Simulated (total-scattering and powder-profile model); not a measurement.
# NaFeF₃: G(r) from the crystal structure

NaFeF₃ (space group Cmcm, No. 63); a = 3.138 Å, b = 10.209 Å and c = 7.459 Å. The reduced pair distribution function G(r) below was computed from this structure for X-rays, with data up to Q = 24 Å⁻¹.

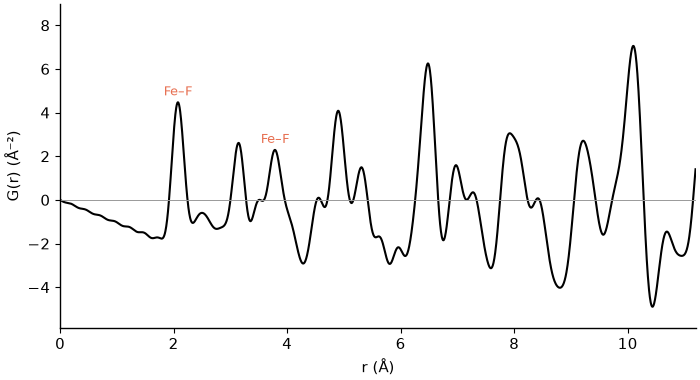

Fe–F pairs make the first peak, at 2.08 Å. In the structure Fe has six F neighbours at 2.07 Å. Na–F pairs at 2.28 Å lie under the same peak or beside it. Next come Na–F pairs at 2.49 to 2.58 Å. Below the first distance there are no pairs, so G(r) falls along −4πρ₀r, here with ρ₀ = 0.084 atoms/Å³; the ripples on that line and between the peaks come from the cut at Q = 24 Å⁻¹. With X-rays a pair counts by the product of its electrons: Fe–Fe weighs 8.3 times as much as F–F.

| pair | distance (Å) | neighbours per first atom |
| --- | --- | --- |
| Fe–F | 2.07 | 6 |
| Na–F | 2.28 | 2 |
| Na–F | 2.49 to 2.58 | 6 |
| F–F | 2.74 to 2.89 | 4 |
| F–F | 3.04 to 3.14 | 6 |
| Fe–Fe | 3.14 | 2 |
| Na–Na | 3.14 | 2 |
